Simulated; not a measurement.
# NaO+ (triplet): PBE, BLYP, r2SCAN, B97M-V, PBE0, B3LYP, wB97M-V, B2PLYP over vertical gaps between states, def2-QZVPP

Aim: run NaO+ (triplet) with these functionals over vertical gaps between states, and hold them against the top wave-function level at the same points.

Program: an electronic-structure code, Gaussian basis. Level of theory: def2-QZVPP, all electrons in the functionals, frozen cores in the correlation of double hybrids and RPA. These are calculated values, not measurements.

The runs, in order: PBE, BLYP, r2SCAN, B97M-V, PBE0, B3LYP, wB97M-V, B2PLYP, at charge 1, triplet; charge 1, singlet; charge 1, quintet.

2 further runs of the same task are left out: 2 set aside as unsound or not needed.

## 1. The system

The geometry is a PBE0/def2-TZVP stationary point (not a proven minimum).

2 atoms, charge 1, spin multiplicity 3.

Atoms are counted from 1 here; the program's logs count them from 0.

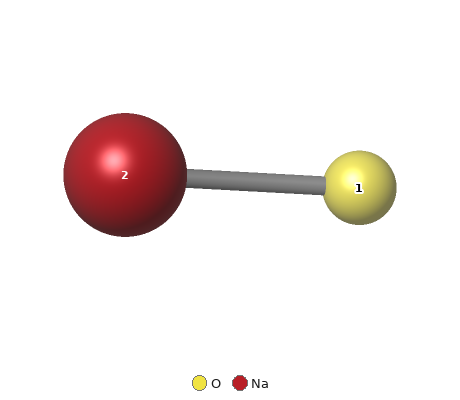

The structure; oxygen yellow, sodium red; atoms are numbered from 1 in the order of the file.

No dispersion term is added; B97M-V, wB97M-V hold VV10 nonlocal correlation. B3LYP takes the VWN-RPA correlation.

The geometry shown and the zero of energy belong to the point charge 1, triplet. The yardstick, UCCSD(T), and other wave-function levels (R restricted, U unrestricted, valence and pair active spaces) come from earlier runs.

## 2. PBE, charge 1, triplet

in.yaml reads:

```yaml
crystal:
  periodic: [false, false, false]
  atoms:
    - {symbol: O, position_ang: [0.000000, 0.000000, 0.000000]}
    - {symbol: Na, position_ang: [0.000000, 0.000000, 2.517400]}
basis:
  gaussian: {orbitals: "def2-QZVPP.json"}
total_charge: 1
magnetization: {spin_polarized: true, initial_magnetization: 2}
hamiltonian: {xc: {name: PBE}}
output: {orbitals: {seedname: orbitals}}
```

Run with:

```bash
dft run in.yaml --threads 1 --pin off --events-out ev --progress --plain --max-ram 2393MiB
```

What it wrote:

```text
Functional definition: PBE
  name "PBE"
  cite "Perdew, Burke & Ernzerhof, Phys. Rev. Lett. 77, 3865 (1996) doi:10.1103/PhysRevLett.77.3865"
  parent pbe
  parameter kappa = 0.804
  parameter beta = 0.06672455060314922
  exchange = pbe_x(kappa = kappa, mu = beta*pi^2/3)
  correlation = pbe_c(beta = beta)
521 factors; their error is unknown
mean field evaluation 1: about -6442.2060 eV, gradient 4.6e1 eV
mean field evaluation 2: about -6421.3473 eV, gradient 7.4e1 eV
mean field evaluation 4: about -6449.0480 eV, gradient 8.0e-1 eV
mean field evaluation 8: about -6449.0387 eV, gradient 7.7e-3 eV
mean field evaluation 16: about -6449.0387 eV, gradient 1.4e-5 eV
mean field evaluation 32: about -6449.0302 eV, gradient 1.2e0 eV
mean field -6449.03868370 eV, -236.9978003107 hartree, gradient 1.4e-5 eV, S^2 2.003640; 4 other end points of the search recorded, 0 dependent functions left out
reference -6449.03870861 eV, -236.9978012259 hartree; 10, 8 occupied and 105, 107 virtual orbitals, 521 factors
Total energy: -6449.03870861 eV, -236.9978012259 hartree
```

Wall time 5.5 s (1 thread of Arm Neoverse V1, shared host).

From the report: ⟨S²⟩ of the determinant 2.004 (pure triplet: 2.00).

## 3. PBE, charge 1, singlet

Changes to in.yaml since step 2:

```diff
@@ -8,3 +8,3 @@
 total_charge: 1
-magnetization: {spin_polarized: true, initial_magnetization: 2}
+magnetization: {spin_polarized: true, initial_magnetization: 0}
 hamiltonian: {xc: {name: PBE}}
```

The command is unchanged.

What it wrote, cut to the lines that bear on the results:

```text
Functional definition: PBE
  name "PBE"
  cite "Perdew, Burke & Ernzerhof, Phys. Rev. Lett. 77, 3865 (1996) doi:10.1103/PhysRevLett.77.3865"
  parent pbe
[...]
521 factors; their error is unknown
[...]
mean field -6448.32642661 eV, -236.9716253454 hartree, gradient 1.3e-6 eV, S^2 1.002764; 12 other end points of the search recorded, 0 dependent functions left out
reference -6448.32645120 eV, -236.9716262491 hartree; 9, 9 occupied and 106, 106 virtual orbitals, 521 factors
Total energy: -6448.32645120 eV, -236.9716262491 hartree
```

It took 23 s on 1 thread of Arm Neoverse V1, shared host.

From the report: ⟨S²⟩ of the determinant 1.003 (pure singlet: 0.00). The determinant is far from a pure spin state, so its energy mixes those of several spin states (harmless only where they are near-degenerate, as at dissociation).

From charge 1, triplet: +0.712 eV.

## 4. PBE, charge 1, quintet

Changes to in.yaml since step 3:

```diff
@@ -8,3 +8,3 @@
 total_charge: 1
-magnetization: {spin_polarized: true, initial_magnetization: 0}
+magnetization: {spin_polarized: true, initial_magnetization: 4}
 hamiltonian: {xc: {name: PBE}}
```

Launched as before.

What it wrote:

```text
Functional definition: PBE
  name "PBE"
  cite "Perdew, Burke & Ernzerhof, Phys. Rev. Lett. 77, 3865 (1996) doi:10.1103/PhysRevLett.77.3865"
  parent pbe
  parameter kappa = 0.804
  parameter beta = 0.06672455060314922
  exchange = pbe_x(kappa = kappa, mu = beta*pi^2/3)
  correlation = pbe_c(beta = beta)
521 factors; their error is unknown
mean field evaluation 1: about -6438.6118 eV, gradient 2.0e1 eV
mean field evaluation 2: about -6439.2143 eV, gradient 1.3e1 eV
mean field evaluation 4: about -6439.7216 eV, gradient 2.1e-1 eV
mean field evaluation 8: about -6439.7116 eV, gradient 1.1e-3 eV
mean field -6439.71164962 eV, -236.6550381302 hartree, gradient 6.3e-5 eV, S^2 6.001377; 0 other end points of the search recorded, 0 dependent functions left out
reference -6439.71170430 eV, -236.6550401396 hartree; 11, 7 occupied and 104, 108 virtual orbitals, 521 factors
Total energy: -6439.71170430 eV, -236.6550401396 hartree
```

It took 1.9 s on 1 thread of Arm Neoverse V1, shared host.

From the report: ⟨S²⟩ of the determinant 6.001 (pure quintet: 6.00).

From charge 1, triplet: +9.327 eV.

## 5. BLYP, charge 1, triplet

Changes to in.yaml since step 4:

```diff
@@ -8,4 +8,3 @@
 total_charge: 1
-magnetization: {spin_polarized: true, initial_magnetization: 4}
-hamiltonian: {xc: {name: PBE}}
-output: {orbitals: {seedname: orbitals}}
+magnetization: {spin_polarized: true, initial_magnetization: 2}
+hamiltonian: {xc: {name: BLYP}}
```

Launched as before.

What it wrote:

```text
Functional definition: BLYP
  name "BLYP"
  cite "Becke, Phys. Rev. A 38, 3098 (1988) doi:10.1103/PhysRevA.38.3098"
  cite "Lee, Yang & Parr, Phys. Rev. B 37, 785 (1988) doi:10.1103/PhysRevB.37.785"
  parameter beta = 0.0042
  parameter a = 0.04918
  parameter b = 0.132
  parameter c = 0.2533
  parameter d = 0.349
  exchange = b88_x(beta = beta)
  correlation = lyp_c(a = a, b = b, c = c, d = d)
521 factors; their error is unknown
mean field evaluation 1: about -6447.0934 eV, gradient 4.8e1 eV
mean field evaluation 2: about -6419.4871 eV, gradient 8.1e1 eV
mean field evaluation 4: about -6454.3050 eV, gradient 9.1e-1 eV
mean field evaluation 8: about -6454.2960 eV, gradient 8.3e-3 eV
mean field evaluation 16: about -6454.2960 eV, gradient 1.6e-5 eV
mean field evaluation 32: about -6454.2901 eV, gradient 9.3e-1 eV
mean field -6454.29598645 eV, -237.1910026230 hartree, gradient 1.6e-5 eV, S^2 2.003790; 4 other end points of the search recorded, 0 dependent functions left out
reference -6454.29619796 eV, -237.1910103959 hartree; 10, 8 occupied and 105, 107 virtual orbitals, 521 factors
Total energy: -6454.29619796 eV, -237.1910103959 hartree
```

It took 7 s on 1 thread of Arm Neoverse V1, shared host.

From the report: ⟨S²⟩ of the determinant 2.004 (pure triplet: 2.00).

## 6. BLYP, charge 1, singlet

Changes to in.yaml since step 5:

```diff
@@ -8,3 +8,3 @@
 total_charge: 1
-magnetization: {spin_polarized: true, initial_magnetization: 2}
+magnetization: {spin_polarized: true, initial_magnetization: 0}
 hamiltonian: {xc: {name: BLYP}}
```

Same command.

What it wrote, cut to the lines that bear on the results:

```text
Functional definition: BLYP
  name "BLYP"
  cite "Becke, Phys. Rev. A 38, 3098 (1988) doi:10.1103/PhysRevA.38.3098"
  cite "Lee, Yang & Parr, Phys. Rev. B 37, 785 (1988) doi:10.1103/PhysRevB.37.785"
[...]
521 factors; their error is unknown
[...]
mean field -6453.64044526 eV, -237.1669119287 hartree, gradient 2.0e-5 eV, S^2 1.002393; 12 other end points of the search recorded, 0 dependent functions left out
reference -6453.64065715 eV, -237.1669197155 hartree; 9, 9 occupied and 106, 106 virtual orbitals, 521 factors
Total energy: -6453.64065715 eV, -237.1669197155 hartree
```

Run time: 23 s. Hardware: 1 thread of Arm Neoverse V1, shared host.

From the report: ⟨S²⟩ of the determinant 1.002 (pure singlet: 0.00). The determinant is far from a pure spin state, so its energy mixes those of several spin states (harmless only where they are near-degenerate, as at dissociation).

From charge 1, triplet: +0.656 eV.

## 7. BLYP, charge 1, quintet

Changes to in.yaml since step 6:

```diff
@@ -8,3 +8,3 @@
 total_charge: 1
-magnetization: {spin_polarized: true, initial_magnetization: 0}
+magnetization: {spin_polarized: true, initial_magnetization: 4}
 hamiltonian: {xc: {name: BLYP}}
```

The command is unchanged.

What it wrote:

```text
Functional definition: BLYP
  name "BLYP"
  cite "Becke, Phys. Rev. A 38, 3098 (1988) doi:10.1103/PhysRevA.38.3098"
  cite "Lee, Yang & Parr, Phys. Rev. B 37, 785 (1988) doi:10.1103/PhysRevB.37.785"
  parameter beta = 0.0042
  parameter a = 0.04918
  parameter b = 0.132
  parameter c = 0.2533
  parameter d = 0.349
  exchange = b88_x(beta = beta)
  correlation = lyp_c(a = a, b = b, c = c, d = d)
521 factors; their error is unknown
mean field evaluation 1: about -6443.6135 eV, gradient 2.0e1 eV
mean field evaluation 2: about -6444.2212 eV, gradient 1.4e1 eV
mean field evaluation 4: about -6444.8201 eV, gradient 2.3e-1 eV
mean field evaluation 8: about -6444.8096 eV, gradient 1.2e-3 eV
mean field -6444.80964159 eV, -236.8423858795 hartree, gradient 4.9e-5 eV, S^2 6.001715; 0 other end points of the search recorded, 0 dependent functions left out
reference -6444.80994866 eV, -236.8423971642 hartree; 11, 7 occupied and 104, 108 virtual orbitals, 521 factors
Total energy: -6444.80994866 eV, -236.8423971642 hartree
```

Wall time 2 s (1 thread of Arm Neoverse V1, shared host).

From the report: ⟨S²⟩ of the determinant 6.002 (pure quintet: 6.00).

From charge 1, triplet: +9.486 eV.

## 8. r2SCAN, charge 1, triplet

Changes to in.yaml since step 7:

```diff
@@ -8,3 +8,3 @@
 total_charge: 1
-magnetization: {spin_polarized: true, initial_magnetization: 4}
-hamiltonian: {xc: {name: BLYP}}
+magnetization: {spin_polarized: true, initial_magnetization: 2}
+hamiltonian: {xc: {name: r2SCAN}}
```

The command is unchanged.

What it wrote:

```text
Functional definition: r2SCAN
  name "r2SCAN"
  cite "Furness, Kaplan, Ning, Perdew & Sun, J. Phys. Chem. Lett. 11, 8208 (2020) doi:10.1021/acs.jpclett.0c02405"
  cite "Furness, Kaplan, Ning, Perdew & Sun, J. Phys. Chem. Lett. 11, 9248 (2020) doi:10.1021/acs.jpclett.0c03077"
  parent r2scan
  parameter k0 = 0.174
  parameter k1 = 0.065
  parameter a1 = 4.9479
  exchange = r2scan_x(k0 = k0, k1 = k1, a1 = a1)
  correlation = r2scan_c
521 factors; their error is unknown
mean field evaluation 1: about -6447.2878 eV, gradient 4.2e1 eV
mean field evaluation 2: about -6444.7556 eV, gradient 4.6e1 eV
mean field evaluation 4: about -6452.8236 eV, gradient 4.5e-1 eV
mean field evaluation 8: about -6452.8152 eV, gradient 1.1e-1 eV
mean field evaluation 16: about -6452.8152 eV, gradient 7.6e-6 eV
mean field -6452.81517919 eV, -237.1365839599 hartree, gradient 1.2e-5 eV, S^2 2.006141; 1 other end points of the search recorded, 0 dependent functions left out
reference -6452.81518706 eV, -237.1365842493 hartree; 10, 8 occupied and 105, 107 virtual orbitals, 521 factors
Total energy: -6452.81518706 eV, -237.1365842493 hartree
```

Run time: 9 s. Hardware: 1 thread of Arm Neoverse V1, shared host.

From the report: ⟨S²⟩ of the determinant 2.006 (pure triplet: 2.00).

## 9. r2SCAN, charge 1, singlet

Changes to in.yaml since step 8:

```diff
@@ -8,3 +8,3 @@
 total_charge: 1
-magnetization: {spin_polarized: true, initial_magnetization: 2}
+magnetization: {spin_polarized: true, initial_magnetization: 0}
 hamiltonian: {xc: {name: r2SCAN}}
```

The command is unchanged.

What it wrote, cut to the lines that bear on the results:

```text
Functional definition: r2SCAN
  name "r2SCAN"
  cite "Furness, Kaplan, Ning, Perdew & Sun, J. Phys. Chem. Lett. 11, 8208 (2020) doi:10.1021/acs.jpclett.0c02405"
  cite "Furness, Kaplan, Ning, Perdew & Sun, J. Phys. Chem. Lett. 11, 9248 (2020) doi:10.1021/acs.jpclett.0c03077"
  parent r2scan
[...]
521 factors; their error is unknown
[...]
mean field -6452.17636662 eV, -237.1131080311 hartree, gradient 1.1e-5 eV, S^2 1.005647; 8 other end points of the search recorded, 0 dependent functions left out
reference -6452.17637435 eV, -237.1131083151 hartree; 9, 9 occupied and 106, 106 virtual orbitals, 521 factors
Total energy: -6452.17637435 eV, -237.1131083151 hartree
```

Wall time 53 s (1 thread of Arm Neoverse V1, shared host).

From the report: ⟨S²⟩ of the determinant 1.006 (pure singlet: 0.00). The determinant is far from a pure spin state, so its energy mixes those of several spin states (harmless only where they are near-degenerate, as at dissociation).

From charge 1, triplet: +0.639 eV.

## 10. r2SCAN, charge 1, quintet

Changes to in.yaml since step 9:

```diff
@@ -8,3 +8,3 @@
 total_charge: 1
-magnetization: {spin_polarized: true, initial_magnetization: 0}
+magnetization: {spin_polarized: true, initial_magnetization: 4}
 hamiltonian: {xc: {name: r2SCAN}}
```

The command is unchanged.

What it wrote:

```text
Functional definition: r2SCAN
  name "r2SCAN"
  cite "Furness, Kaplan, Ning, Perdew & Sun, J. Phys. Chem. Lett. 11, 8208 (2020) doi:10.1021/acs.jpclett.0c02405"
  cite "Furness, Kaplan, Ning, Perdew & Sun, J. Phys. Chem. Lett. 11, 9248 (2020) doi:10.1021/acs.jpclett.0c03077"
  parent r2scan
  parameter k0 = 0.174
  parameter k1 = 0.065
  parameter a1 = 4.9479
  exchange = r2scan_x(k0 = k0, k1 = k1, a1 = a1)
  correlation = r2scan_c
521 factors; their error is unknown
mean field evaluation 1: about -6442.8120 eV, gradient 1.6e1 eV
mean field evaluation 2: about -6443.3457 eV, gradient 8.4e0 eV
mean field evaluation 4: about -6443.5482 eV, gradient 9.9e-2 eV
mean field evaluation 8: about -6443.5375 eV, gradient 2.6e-3 eV
mean field -6443.53747275 eV, -236.7956345368 hartree, gradient 4.0e-5 eV, S^2 6.003075; 0 other end points of the search recorded, 0 dependent functions left out
reference -6443.53749416 eV, -236.7956353240 hartree; 11, 7 occupied and 104, 108 virtual orbitals, 521 factors
Total energy: -6443.53749416 eV, -236.7956353240 hartree
```

It took 4 s on 1 thread of Arm Neoverse V1, shared host.

From the report: ⟨S²⟩ of the determinant 6.003 (pure quintet: 6.00).

From charge 1, triplet: +9.278 eV.

## 11. B97M-V, charge 1, triplet

Changes to in.yaml since step 10:

```diff
@@ -8,3 +8,3 @@
 total_charge: 1
-magnetization: {spin_polarized: true, initial_magnetization: 4}
-hamiltonian: {xc: {name: r2SCAN}}
+magnetization: {spin_polarized: true, initial_magnetization: 2}
+hamiltonian: {xc: {name: B97M-V}}
```

Launched as before.

What it wrote, cut to the lines that bear on the results:

```text
Functional definition: B97M-V
  name "B97M-V"
  cite "Mardirossian & Head-Gordon, J. Chem. Phys. 142, 074111 (2015) doi:10.1063/1.4907719"
  cite "Becke, J. Chem. Phys. 107, 8554 (1997) doi:10.1063/1.475007"
  cite "Vydrov & Van Voorhis, J. Chem. Phys. 133, 244103 (2010) doi:10.1063/1.3521275"
  # Of w^i u^j: cxij and so on, Table III.
[...]
  gx(w, u) = cx00 + cx01*u + cx02*u^2 + (cx10 + cx11*u)*w
  gss(w, u) = css00 + css02*u^2 + css10*w + (css32*w^3 + css42*w^4)*u^2
  gos(w, u) = cos00 + cos01*u + cos03*u^3 + cos10*w + cos32*w^3*u^2
[...]
      + integral(e_c_pw_mod_opposite_spin*gos(b97_w_opposite, b97_u_opposite)) + vv10(b, c)
521 factors; their error is unknown
[...]
mean field -6452.87749237 eV, -237.1388739272 hartree, gradient 4.8e-6 eV, S^2 2.007502; 1 other end points of the search recorded, 0 dependent functions left out
reference -6452.87752728 eV, -237.1388752099 hartree; 10, 8 occupied and 105, 107 virtual orbitals, 521 factors
Total energy: -6452.87752728 eV, -237.1388752099 hartree
```

Run time: 18 s. Hardware: 1 thread of Arm Neoverse V1, shared host; peak memory 0.27 GiB.

From the report: ⟨S²⟩ of the determinant 2.008 (pure triplet: 2.00).

## 12. B97M-V, charge 1, singlet

Changes to in.yaml since step 11:

```diff
@@ -8,3 +8,3 @@
 total_charge: 1
-magnetization: {spin_polarized: true, initial_magnetization: 2}
+magnetization: {spin_polarized: true, initial_magnetization: 0}
 hamiltonian: {xc: {name: B97M-V}}
```

Launched as before.

What it wrote, cut to the lines that bear on the results:

```text
Functional definition: B97M-V
  name "B97M-V"
  cite "Mardirossian & Head-Gordon, J. Chem. Phys. 142, 074111 (2015) doi:10.1063/1.4907719"
  cite "Becke, J. Chem. Phys. 107, 8554 (1997) doi:10.1063/1.475007"
  cite "Vydrov & Van Voorhis, J. Chem. Phys. 133, 244103 (2010) doi:10.1063/1.3521275"
  # Of w^i u^j: cxij and so on, Table III.
[...]
  gx(w, u) = cx00 + cx01*u + cx02*u^2 + (cx10 + cx11*u)*w
  gss(w, u) = css00 + css02*u^2 + css10*w + (css32*w^3 + css42*w^4)*u^2
  gos(w, u) = cos00 + cos01*u + cos03*u^3 + cos10*w + cos32*w^3*u^2
[...]
      + integral(e_c_pw_mod_opposite_spin*gos(b97_w_opposite, b97_u_opposite)) + vv10(b, c)
521 factors; their error is unknown
[...]
mean field -6452.01701025 eV, -237.1072517926 hartree, gradient 4.7e-6 eV, S^2 1.004274; 8 other end points of the search recorded, 0 dependent functions left out
reference -6452.01704491 eV, -237.1072530661 hartree; 9, 9 occupied and 106, 106 virtual orbitals, 521 factors
Total energy: -6452.01704491 eV, -237.1072530661 hartree
```

Run time: 82 s. Hardware: 1 thread of Arm Neoverse V1, shared host; peak memory 0.3 GiB.

From the report: ⟨S²⟩ of the determinant 1.004 (pure singlet: 0.00). The determinant is far from a pure spin state, so its energy mixes those of several spin states (harmless only where they are near-degenerate, as at dissociation).

From charge 1, triplet: +0.860 eV.

## 13. B97M-V, charge 1, quintet

Changes to in.yaml since step 12:

```diff
@@ -8,3 +8,3 @@
 total_charge: 1
-magnetization: {spin_polarized: true, initial_magnetization: 0}
+magnetization: {spin_polarized: true, initial_magnetization: 4}
 hamiltonian: {xc: {name: B97M-V}}
```

The command is unchanged.

What it wrote, cut to the lines that bear on the results:

```text
Functional definition: B97M-V
  name "B97M-V"
  cite "Mardirossian & Head-Gordon, J. Chem. Phys. 142, 074111 (2015) doi:10.1063/1.4907719"
  cite "Becke, J. Chem. Phys. 107, 8554 (1997) doi:10.1063/1.475007"
  cite "Vydrov & Van Voorhis, J. Chem. Phys. 133, 244103 (2010) doi:10.1063/1.3521275"
  # Of w^i u^j: cxij and so on, Table III.
[...]
  gx(w, u) = cx00 + cx01*u + cx02*u^2 + (cx10 + cx11*u)*w
  gss(w, u) = css00 + css02*u^2 + css10*w + (css32*w^3 + css42*w^4)*u^2
  gos(w, u) = cos00 + cos01*u + cos03*u^3 + cos10*w + cos32*w^3*u^2
[...]
      + integral(e_c_pw_mod_opposite_spin*gos(b97_w_opposite, b97_u_opposite)) + vv10(b, c)
521 factors; their error is unknown
[...]
mean field -6443.71317571 eV, -236.8020915016 hartree, gradient 7.8e-5 eV, S^2 6.003809; 0 other end points of the search recorded, 0 dependent functions left out
reference -6443.71325483 eV, -236.8020944091 hartree; 11, 7 occupied and 104, 108 virtual orbitals, 521 factors
Total energy: -6443.71325483 eV, -236.8020944091 hartree
```

It took 8 s on 1 thread of Arm Neoverse V1, shared host; peak memory 0.26 GiB.

From the report: ⟨S²⟩ of the determinant 6.004 (pure quintet: 6.00).

From charge 1, triplet: +9.164 eV.

## 14. PBE0, charge 1, triplet

Changes to in.yaml since step 13:

```diff
@@ -8,3 +8,4 @@
 total_charge: 1
-magnetization: {spin_polarized: true, initial_magnetization: 4}
-hamiltonian: {xc: {name: B97M-V}}
+magnetization: {spin_polarized: true, initial_magnetization: 2}
+hamiltonian: {xc: {name: PBE0}}
+output: {orbitals: {seedname: orbitals}}
```

The command is unchanged.

What it wrote:

```text
Functional definition: PBE0
  name "PBE0"
  cite "Adamo & Barone, J. Chem. Phys. 110, 6158 (1999) doi:10.1063/1.478522"
  cite "Perdew, Burke & Ernzerhof, Phys. Rev. Lett. 77, 3865 (1996) doi:10.1103/PhysRevLett.77.3865"
  parent pbe
  parameter a = 0.25
  parameter kappa = 0.804
  parameter beta = 0.06672455060314922
  exchange = (1 - a)*pbe_x(kappa = kappa, mu = beta*pi^2/3) + a*exact_x
  correlation = pbe_c(beta = beta)
521 factors; their error is unknown
mean field evaluation 1: about -6444.8230 eV, gradient 3.9e1 eV
mean field evaluation 2: about -6445.0801 eV, gradient 3.6e1 eV
mean field evaluation 4: about -6449.6695 eV, gradient 1.8e-1 eV
mean field evaluation 8: about -6449.6981 eV, gradient 7.3e-3 eV
mean field evaluation 16: about -6449.6981 eV, gradient 2.6e-6 eV
mean field -6449.69814324 eV, -237.0220350017 hartree, gradient 2.4e-6 eV, S^2 2.004375; 1 other end points of the search recorded, 0 dependent functions left out
reference -6449.69816021 eV, -237.0220356251 hartree; 10, 8 occupied and 105, 107 virtual orbitals, 521 factors
Total energy: -6449.69816021 eV, -237.0220356251 hartree
```

Run time: 4.8 s. Hardware: 1 thread of Arm Neoverse V1, shared host.

From the report: ⟨S²⟩ of the determinant 2.004 (pure triplet: 2.00).

## 15. PBE0, charge 1, singlet

Changes to in.yaml since step 14:

```diff
@@ -8,3 +8,3 @@
 total_charge: 1
-magnetization: {spin_polarized: true, initial_magnetization: 2}
+magnetization: {spin_polarized: true, initial_magnetization: 0}
 hamiltonian: {xc: {name: PBE0}}
```

Launched as before.

What it wrote:

```text
Functional definition: PBE0
  name "PBE0"
  cite "Adamo & Barone, J. Chem. Phys. 110, 6158 (1999) doi:10.1063/1.478522"
  cite "Perdew, Burke & Ernzerhof, Phys. Rev. Lett. 77, 3865 (1996) doi:10.1103/PhysRevLett.77.3865"
  parent pbe
  parameter a = 0.25
  parameter kappa = 0.804
  parameter beta = 0.06672455060314922
  exchange = (1 - a)*pbe_x(kappa = kappa, mu = beta*pi^2/3) + a*exact_x
  correlation = pbe_c(beta = beta)
521 factors; their error is unknown
mean field evaluation 1: about -6441.6054 eV, gradient 3.9e1 eV
mean field evaluation 2: about -6441.0959 eV, gradient 3.9e1 eV
mean field evaluation 4: about -6446.6548 eV, gradient 1.6e-1 eV
mean field evaluation 8: about -6446.6806 eV, gradient 6.5e-3 eV
mean field evaluation 16: about -6447.0328 eV, gradient 2.4e0 eV
mean field evaluation 32: about -6448.6464 eV, gradient 1.6e-2 eV
mean field -6448.94530996 eV, -236.9943688888 hartree, gradient 6.5e-6 eV, S^2 1.003817; 5 other end points of the search recorded, 0 dependent functions left out
reference -6448.94532647 eV, -236.9943694956 hartree; 9, 9 occupied and 106, 106 virtual orbitals, 521 factors
Total energy: -6448.94532647 eV, -236.9943694956 hartree
```

Run time: 9 s. Hardware: 1 thread of Arm Neoverse V1, shared host.

From the report: ⟨S²⟩ of the determinant 1.004 (pure singlet: 0.00). The determinant is far from a pure spin state, so its energy mixes those of several spin states (harmless only where they are near-degenerate, as at dissociation).

From charge 1, triplet: +0.753 eV.

(Continued in part 2 of 2.)
